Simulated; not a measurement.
## Molecular dynamics, with input and output: TaNH3O2F

TaNH3O2F, computed with RKS PBE/def2-SVP.

The geometry comes from this level: PBE0-D4/def2-TZVP.

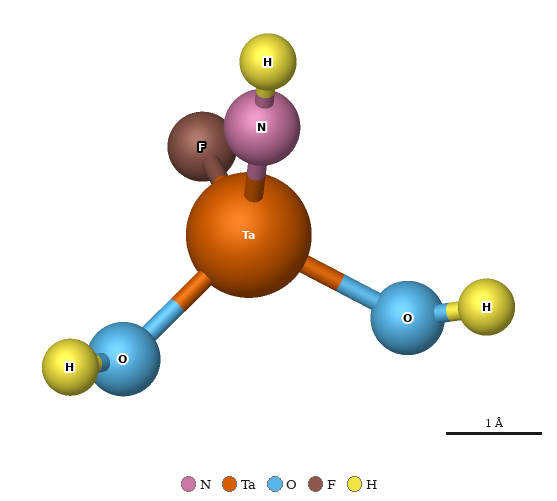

Figure 1. The input geometry (ball-and-stick view, seen at a tilt). Sticks mark near contacts.

Input:
```yaml
crystal:
  periodic: [false, false, false]
  atoms:
    - {symbol: N, position_ang: [-1.081299, 0.596396, 0.830419]}
    - {symbol: Ta, position_ang: [0.171971, 0.217461, -0.351716]}
    - {symbol: O, position_ang: [1.820453, -0.072015, 0.556176]}
    - {symbol: O, position_ang: [-0.306994, -1.373523, -1.281818]}
    - {symbol: F, position_ang: [0.351819, 1.649500, -1.573909]}
    - {symbol: H, position_ang: [-1.803043, 0.862867, 1.477130]}
    - {symbol: H, position_ang: [2.026576, -0.016781, 1.488838]}
    - {symbol: H, position_ang: [-1.087383, -1.921104, -1.200818]}
basis:
  gaussian: {orbitals: def2-SVP}
hamiltonian: {xc: {name: PBE}}
md: {timestep: 2 fs, n_steps: 30, ensemble: nvt_nose_hoover, temperature: 300, initial_velocities: maxwell_boltzmann, seed: 968}
```

Command:
```bash
dft run in.yaml --threads 4 --pin off --events-out ev --progress --plain --max-ram 10444MiB
```

What the program printed:
```
Functional definition: PBE
  name "PBE"
  cite "Perdew, Burke & Ernzerhof, Phys. Rev. Lett. 77, 3865 (1996) doi:10.1103/PhysRevLett.77.3865"
  parent pbe
  parameter kappa = 0.804
  parameter beta = 0.06672455060314922
  exchange = pbe_x(kappa = kappa, mu = beta*pi^2/3)
  correlation = pbe_c(beta = beta)
1084 factors; their error is unknown
mean field evaluation 1: about -9870.4812 eV, gradient 1.1e2 eV
mean field evaluation 2: about -9685.0374 eV, gradient 2.9e2 eV
mean field evaluation 4: about -9891.8006 eV, gradient 2.8e1 eV
mean field evaluation 8: about -9893.3757 eV, gradient 7.4e-1 eV
mean field evaluation 16: about -9893.3300 eV, gradient 1.1e-3 eV
mean field -9893.33003839 eV, -363.5731729708 hartree, gradient 3.7e-5 eV, S^2 0.000000; 0 other end points of the search recorded, 0 dependent functions left out
the calculation of the forces begins
reference -9893.33010122 eV, -363.5731752798 hartree; 24, 24 occupied and 79, 79 virtual orbitals, 1084 factors
md step     0: t =     0.00 fs  T =   300.0 K  F+E_penalty+E_count = -9893.33003839 eV  E_kin = 0.232668 eV  conserved = -9893.09737039 eV  (30 SCF iters)
these checks for a lower state are left out or cut short: starts, cluster_reference, orbital_swaps, neighbouring_geometries, increment
1084 factors; their error is unknown
mean field -9893.34214796 eV, -363.5736179893 hartree, gradient 6.8e-6 eV, S^2 0.000000; 0 other end points of the search recorded, 0 dependent functions left out
the calculation of the forces begins
reference -9893.34221053 eV, -363.5736202890 hartree; 24, 24 occupied and 79, 79 virtual orbitals, 1084 factors
md step     1: t =     2.00 fs  T =   319.0 K  F+E_penalty+E_count = -9893.34214796 eV  E_kin = 0.247384 eV  conserved = -9893.09476238 eV  (33 SCF iters)
[... from here on the SCF iterations and repeated set-up lines of each step are left out, up to the last step ...]
md step     2: t =     4.00 fs  T =   309.5 K  F+E_penalty+E_count = -9893.33507279 eV  E_kin = 0.240044 eV  conserved = -9893.09501538 eV  (33 SCF iters)
md step     3: t =     6.00 fs  T =   272.0 K  F+E_penalty+E_count = -9893.30591801 eV  E_kin = 0.210926 eV  conserved = -9893.09496474 eV  (33 SCF iters)
md step     4: t =     8.00 fs  T =   223.0 K  F+E_penalty+E_count = -9893.27024582 eV  E_kin = 0.172952 eV  conserved = -9893.09726836 eV  (32 SCF iters)
md step     5: t =    10.00 fs  T =   171.2 K  F+E_penalty+E_count = -9893.22489204 eV  E_kin = 0.132798 eV  conserved = -9893.09210160 eV  (32 SCF iters)
md step     6: t =    12.00 fs  T =   143.2 K  F+E_penalty+E_count = -9893.20473056 eV  E_kin = 0.111059 eV  conserved = -9893.09374572 eV  (30 SCF iters)
md step     7: t =    14.00 fs  T =   130.4 K  F+E_penalty+E_count = -9893.19376882 eV  E_kin = 0.101111 eV  conserved = -9893.09283485 eV  (31 SCF iters)
md step     8: t =    16.00 fs  T =   146.2 K  F+E_penalty+E_count = -9893.21125791 eV  E_kin = 0.113409 eV  conserved = -9893.09817840 eV  (31 SCF iters)
md step     9: t =    18.00 fs  T =   163.9 K  F+E_penalty+E_count = -9893.21919604 eV  E_kin = 0.127079 eV  conserved = -9893.09266765 eV  (32 SCF iters)
md step    10: t =    20.00 fs  T =   193.0 K  F+E_penalty+E_count = -9893.24553072 eV  E_kin = 0.149680 eV  conserved = -9893.09670652 eV  (33 SCF iters)
md step    11: t =    22.00 fs  T =   199.4 K  F+E_penalty+E_count = -9893.24770312 eV  E_kin = 0.154656 eV  conserved = -9893.09428451 eV  (32 SCF iters)
md step    12: t =    24.00 fs  T =   206.0 K  F+E_penalty+E_count = -9893.25869276 eV  E_kin = 0.159770 eV  conserved = -9893.10059697 eV  (33 SCF iters)
md step    13: t =    26.00 fs  T =   189.1 K  F+E_penalty+E_count = -9893.23678639 eV  E_kin = 0.146640 eV  conserved = -9893.09228890 eV  (31 SCF iters)
md step    14: t =    28.00 fs  T =   189.5 K  F+E_penalty+E_count = -9893.24149222 eV  E_kin = 0.146995 eV  conserved = -9893.09713272 eV  (31 SCF iters)
md step    15: t =    30.00 fs  T =   180.9 K  F+E_penalty+E_count = -9893.22984216 eV  E_kin = 0.140291 eV  conserved = -9893.09271476 eV  (31 SCF iters)
md step    16: t =    32.00 fs  T =   194.8 K  F+E_penalty+E_count = -9893.24938928 eV  E_kin = 0.151098 eV  conserved = -9893.10204038 eV  (31 SCF iters)
md step    17: t =    34.00 fs  T =   182.1 K  F+E_penalty+E_count = -9893.22978861 eV  E_kin = 0.141231 eV  conserved = -9893.09293793 eV  (32 SCF iters)
md step    18: t =    36.00 fs  T =   176.7 K  F+E_penalty+E_count = -9893.23208319 eV  E_kin = 0.137061 eV  conserved = -9893.10005244 eV  (30 SCF iters)
md step    19: t =    38.00 fs  T =   135.1 K  F+E_penalty+E_count = -9893.19117139 eV  E_kin = 0.104766 eV  conserved = -9893.09204322 eV  (31 SCF iters)
md step    20: t =    40.00 fs  T =   112.0 K  F+E_penalty+E_count = -9893.18355357 eV  E_kin = 0.086888 eV  conserved = -9893.10283157 eV  (33 SCF iters)
md step    21: t =    42.00 fs  T =    71.6 K  F+E_penalty+E_count = -9893.14022364 eV  E_kin = 0.055561 eV  conserved = -9893.09125852 eV  (32 SCF iters)
md step    22: t =    44.00 fs  T =    77.0 K  F+E_penalty+E_count = -9893.15274122 eV  E_kin = 0.059733 eV  conserved = -9893.09999122 eV  (32 SCF iters)
md step    23: t =    46.00 fs  T =    77.8 K  F+E_penalty+E_count = -9893.14291264 eV  E_kin = 0.060328 eV  conserved = -9893.09000920 eV  (33 SCF iters)
md step    24: t =    48.00 fs  T =   122.4 K  F+E_penalty+E_count = -9893.19065545 eV  E_kin = 0.094945 eV  conserved = -9893.10375951 eV  (31 SCF iters)
md step    25: t =    50.00 fs  T =   147.5 K  F+E_penalty+E_count = -9893.19858398 eV  E_kin = 0.114369 eV  conserved = -9893.09316061 eV  (32 SCF iters)
md step    26: t =    52.00 fs  T =   196.8 K  F+E_penalty+E_count = -9893.24550258 eV  E_kin = 0.152640 eV  conserved = -9893.10301601 eV  (32 SCF iters)
md step    27: t =    54.00 fs  T =   201.8 K  F+E_penalty+E_count = -9893.23702307 eV  E_kin = 0.156535 eV  conserved = -9893.09209565 eV  (32 SCF iters)
md step    28: t =    56.00 fs  T =   206.6 K  F+E_penalty+E_count = -9893.25242533 eV  E_kin = 0.160207 eV  conserved = -9893.10537071 eV  (32 SCF iters)
md step    29: t =    58.00 fs  T =   160.2 K  F+E_penalty+E_count = -9893.20390177 eV  E_kin = 0.124238 eV  conserved = -9893.09425239 eV  (33 SCF iters)
these checks for a lower state are left out or cut short: starts, cluster_reference, orbital_swaps, neighbouring_geometries, increment
1084 factors; their error is unknown
mean field -9893.18790615 eV, -363.5679497075 hartree, gradient 2.5e-5 eV, S^2 0.000000; 0 other end points of the search recorded, 0 dependent functions left out
the calculation of the forces begins
reference -9893.18796844 eV, -363.5679519965 hartree; 24, 24 occupied and 79, 79 virtual orbitals, 1084 factors
1084 factors; their error is unknown
mean field evaluation 256: about -9885.4759 eV, gradient 5.7e1 eV
mean field -9893.18790615 eV, -363.5679497075 hartree, gradient 2.5e-5 eV, S^2 0.000000; 1 other end points of the search recorded, 0 dependent functions left out
the calculation of the forces begins
reference -9893.18796844 eV, -363.5679519965 hartree; 24, 24 occupied and 79, 79 virtual orbitals, 1084 factors
md step    30: t =    60.00 fs  T =   131.0 K  F+E_penalty+E_count = -9893.18790615 eV  E_kin = 0.101616 eV  conserved = -9893.10207043 eV  (31 SCF iters)
```

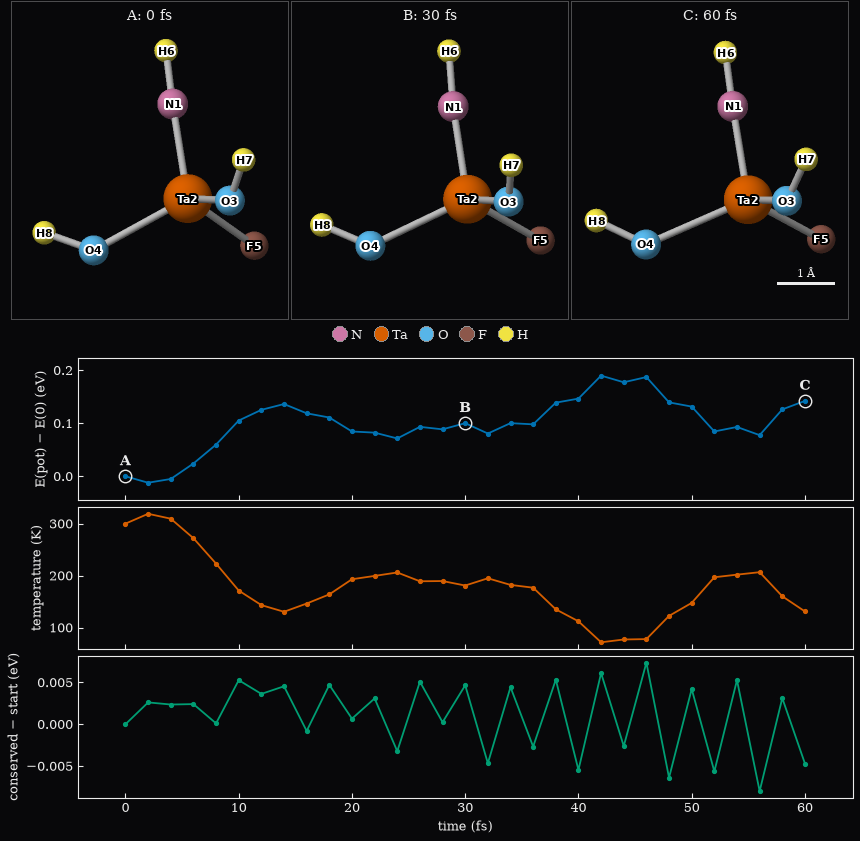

Figure 2. Frames of the molecular dynamics (ball-and-stick, seen at a tilt) above the curves, on which the letters mark them. The trajectory kept here has 31 frames over 60 fs. The temperature starts at 300 K, ranges from 72 to 319 K and averages 148 K over the second half. The potential energy ends 0.142 eV above its first value. The conserved quantity stays within 0.015 eV. After an unweighted best fit of the last frame on the first, the root-mean-square displacement is 0.14 Å, and F5 has moved furthest (0.27 Å).

```
Total energy: -9893.18796844 eV, -363.5679519965 hartree
Atom 0 at    -1.062726     0.583240     0.794453 Å, force    -0.900396     0.361167     0.964092 eV/Å
Atom 1 at     0.169303     0.227694    -0.377790 Å, force     1.321544    -2.372367    -1.132699 eV/Å
Atom 2 at     1.811203    -0.144061     0.566065 Å, force    -0.154618     0.347823     0.109097 eV/Å
Atom 3 at    -0.308781    -1.550962    -1.125912 Å, force    -0.008296     1.005659     0.222067 eV/Å
Atom 4 at     0.368697     1.784803    -1.455283 Å, force    -0.006974     0.140090    -0.385349 eV/Å
Atom 5 at    -1.771199     0.820887     1.465923 Å, force    -0.507002     0.192322     0.506311 eV/Å
Atom 6 at     2.041258     0.002803     1.503618 Å, force    -0.082192    -0.078676    -0.201431 eV/Å
Atom 7 at    -1.055976    -2.143130    -0.891354 Å, force     0.337933     0.403982    -0.082087 eV/Å
Dipole moment:    -0.222541    -0.201125     0.465071 e Å
```

Trajectory as extended XYZ (Å, eV, eV/Å), 12 of the 31 frames kept, from step=0 to step=30:
```
8
Properties=species:S:1:pos:R:3:forces:R:3 step=0 time_fs=0.0 energy=-9893.33004 temperature=300.0
N    -1.0813    0.5964    0.8304   -0.2396   0.0267   0.2583
Ta    0.1720    0.2175   -0.3517    0.5097  -0.0952  -0.5228
O     1.8205   -0.0720    0.5562    0.2225  -0.1200  -0.4063
O    -0.3070   -1.3735   -1.2818    0.4128  -0.0033  -0.2415
F     0.3518    1.6495   -1.5739    0.0049   0.4679  -0.3370
H    -1.8030    0.8629    1.4771   -0.5080   0.1883   0.4547
H     2.0266   -0.0168    1.4888    0.2286   0.0306   0.7686
H    -1.0874   -1.9211   -1.2008   -0.6309  -0.4950   0.0260
8
Properties=species:S:1:pos:R:3:forces:R:3 step=3 time_fs=6.0 energy=-9893.30592 temperature=272.0
N    -1.1128    0.6194    0.8519    0.6400  -0.3506  -0.6146
Ta    0.1737    0.2211   -0.3565   -1.0518  -0.8562   0.6333
O     1.8354   -0.0821    0.5562   -0.3294   0.0418  -1.0728
O    -0.3092   -1.4444   -1.2778    0.7360   1.2097   0.3492
F     0.3535    1.6741   -1.5517    0.0349   0.3425  -0.3309
H    -1.8724    0.8379    1.5081    0.2534   0.0004  -0.1852
H     2.0074   -0.1097    1.4906    0.2769  -0.0103   1.1516
H    -1.1113   -1.9553   -1.1502   -0.5600  -0.3773   0.0695
8
Properties=species:S:1:pos:R:3:forces:R:3 step=5 time_fs=10.0 energy=-9893.22489 temperature=171.2
N    -1.1266    0.6307    0.8595    1.5395  -0.6800  -1.4452
Ta    0.1740    0.2227   -0.3592   -1.5086  -1.0524   1.0483
O     1.8446   -0.0886    0.5548   -0.1661  -0.0474   1.0014
O    -0.3080   -1.4828   -1.2712   -0.3272   0.9589   0.7537
F     0.3549    1.6941   -1.5403    0.0330   0.1526  -0.2336
H    -1.8870    0.8241    1.5069   -0.0644   0.1127   0.1055
H     2.0113   -0.1724    1.5346   -0.1630   0.1432  -1.1070
H    -1.1434   -1.9902   -1.1158    0.6569   0.4124  -0.1230
8
Properties=species:S:1:pos:R:3:forces:R:3 step=8 time_fs=16.0 energy=-9893.21126 temperature=146.2
N    -1.1200    0.6346    0.8448    1.3152  -0.6596  -1.2337
Ta    0.1721    0.2234   -0.3617   -0.8732  -1.1243   0.5863
O     1.8522   -0.0979    0.5574   -0.7694   0.1915  -0.8861
O    -0.3048   -1.5178   -1.2486    0.9314   2.0125   0.6005
F     0.3575    1.7260   -1.5264   -0.0082  -0.1934  -0.0203
H    -1.8772    0.8235    1.4930   -0.1537   0.1393   0.1984
H     2.0086   -0.2424    1.4936    0.1388  -0.0253   0.6454
H    -1.1195   -1.9970   -1.0793   -0.5808  -0.3407   0.1095
8
Properties=species:S:1:pos:R:3:forces:R:3 step=11 time_fs=22.0 energy=-9893.24770 temperature=199.4
N    -1.0894    0.6247    0.8071   -0.8486   0.0194   0.7989
Ta    0.1686    0.2220   -0.3632    0.8995  -1.0039  -0.9252
O     1.8463   -0.1055    0.5540   -0.8009   0.3012  -1.3217
O    -0.2938   -1.5178   -1.2111    0.7400   1.6606   0.3696
F     0.3600    1.7545   -1.5130   -0.0556  -0.4321   0.1131
H    -1.8403    0.8500    1.4782    0.3890  -0.0489  -0.2972
H     2.0163   -0.2872    1.4709    0.2426  -0.1380   1.1655
H    -1.1034   -2.0056   -1.0437   -0.5660  -0.3584   0.0970
8
Properties=species:S:1:pos:R:3:forces:R:3 step=14 time_fs=28.0 energy=-9893.24149 temperature=189.5
N    -1.0710    0.6126    0.7813   -1.7329   0.4126   1.7242
Ta    0.1668    0.2188   -0.3663    2.1114  -0.2855  -1.8118
O     1.8283   -0.1110    0.5448   -0.0079  -0.1393   0.7408
O    -0.2785   -1.4900   -1.1637   -0.7657  -0.0999   0.0481
F     0.3615    1.7755   -1.4977   -0.0692  -0.5115   0.1010
H    -1.7796    0.8933    1.4595   -0.0150  -0.0081   0.0128
H     2.0368   -0.3104    1.4886   -0.1540   0.2399  -0.6792
H    -1.0964   -2.0235   -1.0114    0.6332   0.3917  -0.1358
8
Properties=species:S:1:pos:R:3:forces:R:3 step=16 time_fs=32.0 energy=-9893.24939 temperature=194.8
N    -1.0787    0.6088    0.7841   -1.2180   0.3224   1.2905
Ta    0.1677    0.2162   -0.3702    1.6590   0.7023  -1.0758
O     1.8142   -0.1151    0.5418   -0.0265   0.0703  -0.3340
O    -0.2722   -1.4678   -1.1314    0.2200  -0.1032  -0.6021
F     0.3618    1.7845   -1.4864   -0.0501  -0.5051   0.0273
H    -1.7607    0.9286    1.4678   -0.1340  -0.0146   0.0969
H     2.0422   -0.2980    1.4570    0.1349  -0.0138   0.5272
H    -1.0488   -2.0129   -1.0019   -0.5851  -0.4583   0.0699
8
Properties=species:S:1:pos:R:3:forces:R:3 step=19 time_fs=38.0 energy=-9893.19117 temperature=135.1
N    -1.1109    0.6084    0.8106    0.0219   0.1378   0.2154
Ta    0.1712    0.2138   -0.3774   -0.2329   2.1305   1.1341
O     1.7957   -0.1216    0.5393    0.0906   0.1396  -0.9916
O    -0.2674   -1.4450   -1.0939    0.1258  -0.9971  -1.1669
F     0.3617    1.7905   -1.4693    0.0137  -0.3827  -0.1679
H    -1.7741    0.9796    1.5120    0.3255  -0.3033  -0.4031
H     2.0538   -0.2615    1.4385    0.3682  -0.1297   1.2976
H    -1.0130   -2.0302   -0.9872   -0.7129  -0.5952   0.0823
8
Properties=species:S:1:pos:R:3:forces:R:3 step=22 time_fs=44.0 energy=-9893.15274 temperature=77.0
N    -1.1361    0.6076    0.8356    1.6344  -0.3912  -1.3518
Ta    0.1743    0.2152   -0.3825   -1.7136   1.9559   2.4628
O     1.7865   -0.1290    0.5398    0.7507  -0.0578   0.7078
O    -0.2725   -1.4524   -1.0789   -0.8483  -1.7838  -1.0414
F     0.3618    1.7897   -1.4553    0.0747  -0.1465  -0.3771
H    -1.7801    0.9846    1.5276   -0.1206  -0.0443   0.0746
H     2.0758   -0.2070    1.4728   -0.1756   0.0842  -0.4282
H    -1.0143   -2.0871   -0.9726    0.3983   0.3835  -0.0469
8
Properties=species:S:1:pos:R:3:forces:R:3 step=25 time_fs=50.0 energy=-9893.19858 temperature=147.5
N    -1.1267    0.5997    0.8330    1.5260  -0.2982  -1.2572
Ta    0.1744    0.2202   -0.3832   -1.7017   0.2141   2.0462
O     1.7900   -0.1371    0.5468    0.7659   0.1017   1.2532
O    -0.2865   -1.4890   -1.0869   -0.6638  -0.8214  -0.5337
F     0.3632    1.7862   -1.4479    0.0895   0.0982  -0.5033
H    -1.7835    0.9494    1.5221   -0.2189   0.0261   0.1846
H     2.0824   -0.1302    1.4993   -0.4075   0.0124  -1.1163
H    -1.0216   -2.1372   -0.9534    0.6105   0.6671  -0.0735
8
Properties=species:S:1:pos:R:3:forces:R:3 step=27 time_fs=54.0 energy=-9893.23702 temperature=201.8
N    -1.1018    0.5915    0.8166    0.1561   0.2062   0.0594
Ta    0.1727    0.2240   -0.3815   -0.6753  -1.1296   0.8986
O     1.7984   -0.1413    0.5567   -0.2860   0.1206  -1.3215
O    -0.2984   -1.5196   -1.1004    0.9588   1.2382  -0.4430
F     0.3651    1.7845   -1.4478    0.0611   0.1832  -0.5007
H    -1.7895    0.9089    1.5130    0.2237  -0.1638  -0.2531
H     2.0602   -0.0776    1.4633    0.3488   0.0799   1.3453
H    -1.0084   -2.1333   -0.9390   -0.7872  -0.5347   0.2149
8
Properties=species:S:1:pos:R:3:forces:R:3 step=30 time_fs=60.0 energy=-9893.18791 temperature=131.0
N    -1.0627    0.5832    0.7945   -0.9004   0.3612   0.9641
Ta    0.1693    0.2277   -0.3778    1.3215  -2.3724  -1.1327
O     1.8112   -0.1441    0.5661   -0.1546   0.3478   0.1091
O    -0.3088   -1.5510   -1.1259   -0.0083   1.0057   0.2221
F     0.3687    1.7848   -1.4553   -0.0070   0.1401  -0.3853
H    -1.7712    0.8209    1.4659   -0.5070   0.1923   0.5063
H     2.0413    0.0028    1.5036   -0.0822  -0.0787  -0.2014
H    -1.0560   -2.1431   -0.8914    0.3379   0.4040  -0.0821
```

Results in brief:

| quantity | value |
| --- | --- |
| outcome | finished |
| mean temperature over the second half | 148 K |
| trajectory | 30 steps, 60 fs |
| ensemble | nvt_nose_hoover |
| temperature in the input | 300 K |
| time step | 2 fs |
| potential energy (last step) | −9893.1880 eV |
| SCF solution under orbital rotations (last step) | stable |
| largest force (length of the vector) (last step) | 2.942 eV/Å |
| dipole moment (last step) | 2.66 D |
| hardware | 4 threads of Arm Neoverse V1, 23 GiB of memory available, shared host |
| wall time | 38 s (CPU time 2.3 min) |
| peak memory | 0.41 GiB |

Remarks:

So short a trajectory is not equilibrated. The temperature stays far from the 300 K of the thermostat over the second half: the run isn't equilibrated.
